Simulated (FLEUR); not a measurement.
## ScSi₂: 7 runs along one coordinate

System: ScSi₂ (P6/mmm, 3 atoms in the cell).
Method: Kohn-Sham DFT of a periodic cell, PBE, all-electron, no spin polarisation (FLEUR MaX-R8.1 (later development tree)).

The 7 runs differ only in the geometry, by an even scaling of the cell at fixed fractional positions. The structure derives from an entry of the Crystallography Open Database.

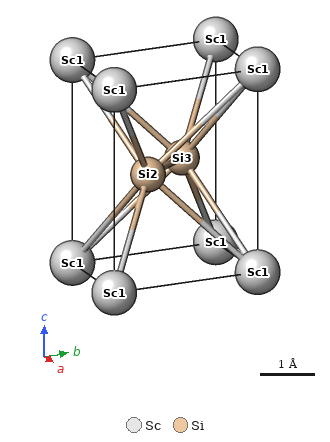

Figure 1. The structure of run 4 (ball-and-stick view of the cell of the calculation, seen slightly off an axis; atoms are numbered from 1 in the order of the input).

### Input of run 4
```
<?xml version="1.0" encoding="UTF-8" standalone="no"?>
<fleurInput fleurInputVersion="0.39">
   <comment>
      ScSi2                                                                                               
   </comment>
   <calculationSetup>
      <cutoffs Kmax="4.64" Gmax="14.4" GmaxXC="14.4" numbands="0"/>
      <scfLoop itmax="60" minDistance="0.00001" maxIterBroyd="15" imix="Anderson" alpha="0.05" precondParam="0.0" spinf="2.0" sdNocoIR="T"/>
      <coreElectrons ctail="T" frcor="F" kcrel="0" coretail_lmax="0"/>
      <xcFunctional name="pbe" relativisticCorrections="F"/>
      <magnetism jspins="1"/>
      <soc l_soc="F" theta="0.0" phi="0.0" spav="F"/>
      <expertModes spex="0" secvar="F"/>
      <geometryOptimization l_f="T" forcealpha="1.0" forcemix="BFGS" epsdisp="0.0005" epsforce="0.0002"/>
      <ldaU l_linMix="F" mixParam="0.05" spinf="1.0"/>
   </calculationSetup>
   <cell>
      <bzIntegration valenceElectrons="35.0" mode="hist" fermiSmearingEnergy="0.00183747">
         <kPointListSelection listName="default-1"/>
         <!-- k-points included here -->
         <xi:include xmlns:xi="http://www.w3.org/2001/XInclude" href="kpts.xml"> </xi:include>
      </bzIntegration>
      <!-- symmetry operations included here -->
      <xi:include xmlns:xi="http://www.w3.org/2001/XInclude" href="sym.xml"> </xi:include>
      <bulkLattice scale="1.0">
         <bravaisMatrix>
            <row-1>    6.9163976160359999     0.0000000000000000     0.0000000000000000</row-1>
            <row-2>   -3.4581988080179999     5.9897760382538161     0.0000000000000000</row-2>
            <row-3>    0.0000000000000000     0.0000000000000000     7.3132401022020002</row-3>
         </bravaisMatrix>
      </bulkLattice>
   </cell>
   <atomSpecies>
      <species name="Scandium (Sc)" element="Sc" atomicNumber="21">
         <mtSphere radius="2.66" gridPoints="879" logIncrement="0.014"/>
         <atomicCutoffs lmax="11" lnonsphr="8"/>
         <electronConfig flipSpins="F">
            <coreConfig>(1s1/2) (2s1/2) (2p1/2) (2p3/2)</coreConfig>
            <valenceConfig>(3s1/2) (3p1/2) (3p3/2) (4s1/2) (3d3/2) (3d5/2)</valenceConfig>
            <stateOccupation state="(3d3/2)" spinUp="0.200000" spinDown="0.200000"/>
            <stateOccupation state="(3d5/2)" spinUp="0.300000" spinDown="0.300000"/>
         </electronConfig>
         <energyParameters s="4" p="4" d="3" f="4"/>
         <lo type="SCLO" l="0" n="3" eDeriv="0"/>
         <lo type="SCLO" l="1" n="3" eDeriv="0"/>
         <lo type="SCLO" l="1" n="3" eDeriv="1"/>
         <lo type="SCLO" l="2" n="3" eDeriv="2"/>
         <lo type="SCLO" l="3" n="4" eDeriv="2"/>
      </species>
      <species name="Silicon (Si)" element="Si" atomicNumber="14">
         <mtSphere radius="1.79" gridPoints="613" logIncrement="0.019"/>
         <atomicCutoffs lmax="8" lnonsphr="6"/>
         <electronConfig flipSpins="F">
            <coreConfig>(1s1/2)</coreConfig>
            <valenceConfig>(2s1/2) (2p1/2) (2p3/2) (3s1/2) (3p1/2) (3p3/2)</valenceConfig>
            <stateOccupation state="(3p1/2)" spinUp="0.333333" spinDown="0.333333"/>
            <stateOccupation state="(3p3/2)" spinUp="0.666667" spinDown="0.666667"/>
         </electronConfig>
         <energyParameters s="3" p="3" d="3" f="4"/>
         <lo type="SCLO" l="0" n="2" eDeriv="0"/>
         <lo type="SCLO" l="1" n="2" eDeriv="0"/>
         <lo type="SCLO" l="2" n="3" eDeriv="2"/>
         <lo type="SCLO" l="3" n="4" eDeriv="2"/>
      </species>
   </atomSpecies>
   <atomGroups>
      <atomGroup species="Scandium (Sc)">
         <relPos label="                   1">.0000000000 .0000000000 .0000000000</relPos>
         <force calculate="T" relaxXYZ="TTT"/>
      </atomGroup>
      <atomGroup species="Silicon (Si)">
         <relPos label="                   2">-1.000/3.000 1.000/3.000 1.000/2.000</relPos>
         <relPos label="                   3">1.000/3.000 -1.000/3.000 1.000/2.000</relPos>
         <force calculate="T" relaxXYZ="TTT"/>
      </atomGroup>
   </atomGroups>
   <output dos="F" band="F" slice="F">
      <checks vchk="F" cdinf="F"/>
      <bandDOS minEnergy="-.5*Htr" maxEnergy="0.5*Htr" sigma="0.015" storeEVData="T"/>
      <vacuumDOS vacdos="F" integ="F" star="F" nstars="0" locx1="0.0" locy1="0.0" locx2="0.0" locy2="0.0" nstm="0" tworkf="0.0"/>
      <unfoldingBand unfoldBand="F" supercellX="1" supercellY="1" supercellZ="1"/>
      <plotting iplot="0" polar="F">
         <plot TwoD="T" vec1="  1.0  0.0  0.0" vec2="  0.0  1.0  0.0" vec3="  0.0  0.0  1.0" zero="  0.0  0.0  0.0" file="plot"/>
      </plotting>
      <chargeDensitySlicing numkpt="0" minEigenval="0.0" maxEigenval="0.0" nnne="0" pallst="F"/>
      <specialOutput eonly="F"/>
      <moessbauerParams electricFieldGradient="T" isomerShift="T" coreHyperfine="T" valenceHyperfine="T"/>
      <magneticCircularDichroism mcd="F" energyLo="-10.0" energyUp="0.0"/>
   </output>
  <!-- We include the file relax.xml here to enable relaxations (see documentation) -->
  <xi:include xmlns:xi="http://www.w3.org/2001/XInclude" href="relax.xml"> <xi:fallback/> </xi:include>
</fleurInput>
```

Command:
```bash
inpgen -f crystal.txt -profile fastHighL; fleur_MPI
```

Run 5 has the same physical settings and fractional positions; its lattice vectors (Å) are:
```
   3.684239    0.000000    0.000000
  -1.842120    3.190645    0.000000
   0.000000    0.000000    3.895630
```

### Results, with one run withheld

| run | volume per atom (Å³) | free energy per atom, from the lowest run given (meV) |
| --- | --- | --- |
| 1 | 14.067 | 286.74 |
| 2 | 14.367 | 219.31 |
| 3 | 14.666 | 160.69 |
| 4 | 14.965 | 110.16 |
| 5 | 15.265 | ? |
| 6 | 15.564 | 30.37 |
| 7 | 15.863 | 0.00 |

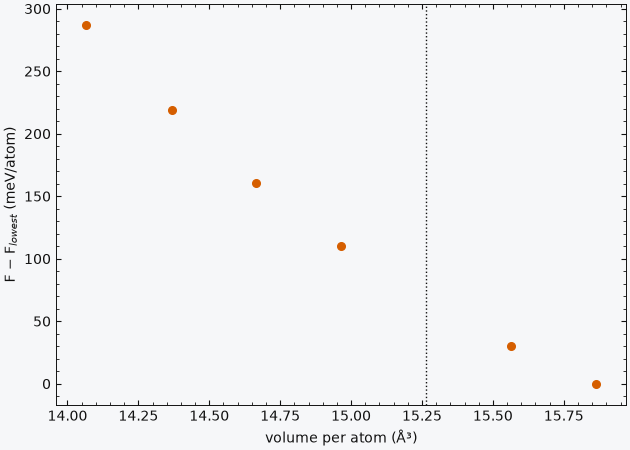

Figure 2. Free energy per atom of the runs given; the dotted line marks run 5.

What should run 5 give?

A cubic polynomial in V^(−2/3) (the Birch–Murnaghan form), fitted to the 6 runs given, misses them by at most 0.05 meV per atom. With x = V^(−2/3) − 0.16520 Å⁻², it reads F = 121.64 + 21961 x + 5.9796e+05 x² − 3.7568e+05 x³ (meV per atom). At run 5 it gives 66.82 meV per atom, and the run itself gives 66.92. The fit has no minimum inside this range.

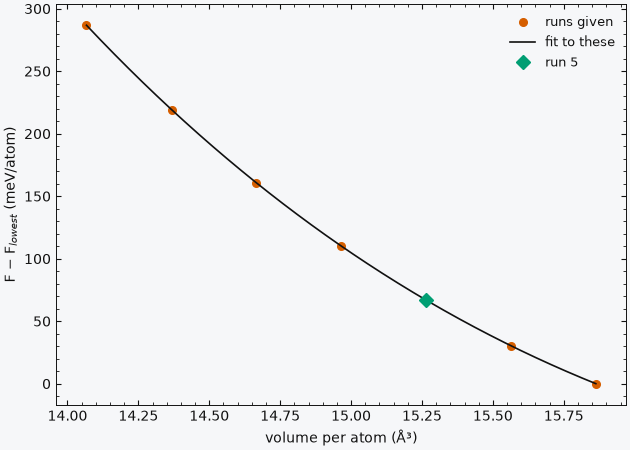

Figure 3. The fit and the withheld run.

### Output (run 5)
```
Welcome to FLEUR        (www.flapw.de)
      MaX-Release 8.1          (www.max-centre.eu)

 ========== k-point set info ==========
 Selected k-point list: default-1
 k-point list type: mesh
 8 x 8 x 7
 Number of k points: 40

 ------------Calculation Setup---------------------------
 Number of MPI-tasks      :            1
 Number of PE/node        :            1
 Number of OMP-threads    :            1
 Most efficient MPI parallelization for:
           1           2           4           5           8          10          20          40
 Additional eigenvalue parallelization possible
 Number of basis functions:          656
 Approximate size of matrices (H+S) per k-point:         0.006 GB
 --------------------------------------------------------

 Iteration:     1   Distance:       7.98227985 me/bohr^3

 Iteration:     2   Distance:       7.16733090 me/bohr^3

 Iteration:     3   Distance:       4.02329941 me/bohr^3

 Iteration:     4   Distance:       3.29979610 me/bohr^3

 Iteration:     5   Distance:       0.83177215 me/bohr^3

 Iteration:     6   Distance:       0.58238110 me/bohr^3

 Iteration:     7   Distance:       0.15744774 me/bohr^3

 Iteration:     8   Distance:       0.03941144 me/bohr^3

 Iteration:     9   Distance:       0.03908980 me/bohr^3

 Iteration:    10   Distance:       0.00554199 me/bohr^3

 Iteration:    11   Distance:       0.00616370 me/bohr^3

 Iteration:    12   Distance:       0.00060698 me/bohr^3

 Iteration:    13   Distance:       0.00037520 me/bohr^3

 Iteration:    14   Distance:       0.00006991 me/bohr^3

 Iteration:    15   Distance:       0.00001200 me/bohr^3

 Iteration:    16   Distance:       0.00001047 me/bohr^3

 Iteration:    17   Distance:       0.00000439 me/bohr^3

 ********************************************************************
 Run finished successfully
 Stop message:
   all done
 ********************************************************************
```

Wall times with 3 atoms in the input: PBE equation of state (6 runs), 70 to 91 s each; PBE single point, 2.2 min. They ran on one thread of Arm Neoverse V1. This isn't a like-for-like benchmark. The hosts were shared with other jobs, which can slow a run.
